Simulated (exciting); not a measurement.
# The O K edge of ScOF from the Bethe–Salpeter equation

ScOF (space group P4/nmm, No. 129), with a = 3.628 Å and c = 5.172 Å. The absorbing O atom has four Sc at 2.10 Å, four O at 2.57 Å and two F at 2.59 Å as nearest neighbours. The O K edge comes from the Bethe–Salpeter equation on LDA bands in exciting, an all-electron program, with 35 empty bands on 4 × 4 × 3 k-points and a Lorentzian half width of 0.45 eV. The curves differ in how much of the interaction between the excited electron and the core hole they keep.

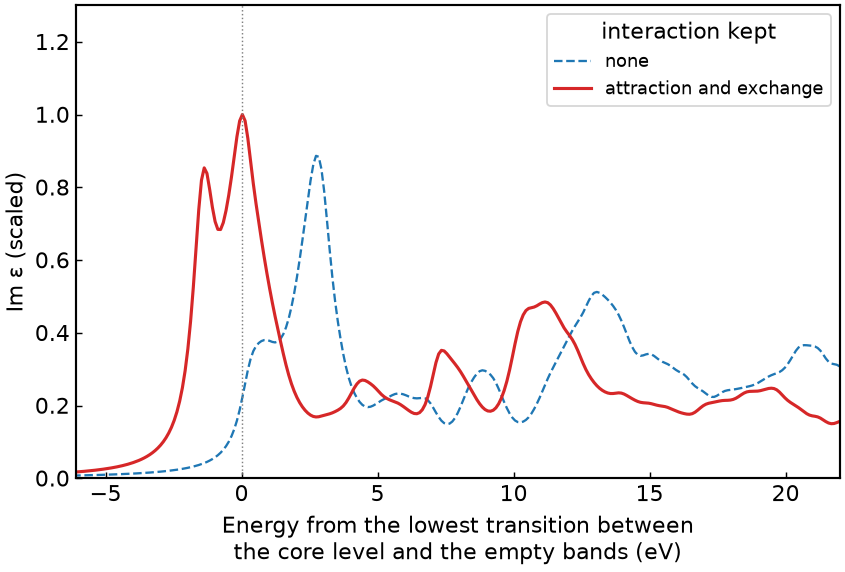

In the range drawn the curve without any interaction is highest at 2.8 eV, the one with the full interaction at 0.0 eV. Of the absorption drawn, the part below 3 eV rises from 23 to 39 %: the attraction between the electron and the hole moves weight down. The maximum at −1.4 eV lies under the onset: there the electron is bound to the core hole. On 48 k-points such energies aren't converged. Small wiggles at higher energy come partly from the coarse mesh. Absolute edge energies aren't given, since Kohn–Sham levels miss them by far. Whether ScOF takes this structure at room conditions isn't tested here.

Values given without a source come from calculations.

Measured cost of this study's runs, whether or not they are used above (exciting, LDA, LAPW, ScOF, 6 atoms, k-mesh 4×4×3), on shared hosts:

| run | empty bands | hardware | runs | wall time |
| --- | --- | --- | --- | --- |
| SCF | – | 4 MPI ranks of Intel Xeon at 2.70GHz | 2 | 51 to 52 s each |
| core-level BSE | 35 | 4 MPI ranks of Intel Xeon at 2.70GHz | 1 | 22 min |
| independent-particle core spectrum, from stored matrix elements | 35 | 4 threads of Intel Xeon at 2.70GHz | 1 | 3 s |

Each time is that of one step. Some steps read the files of earlier runs, which need not all be listed here.
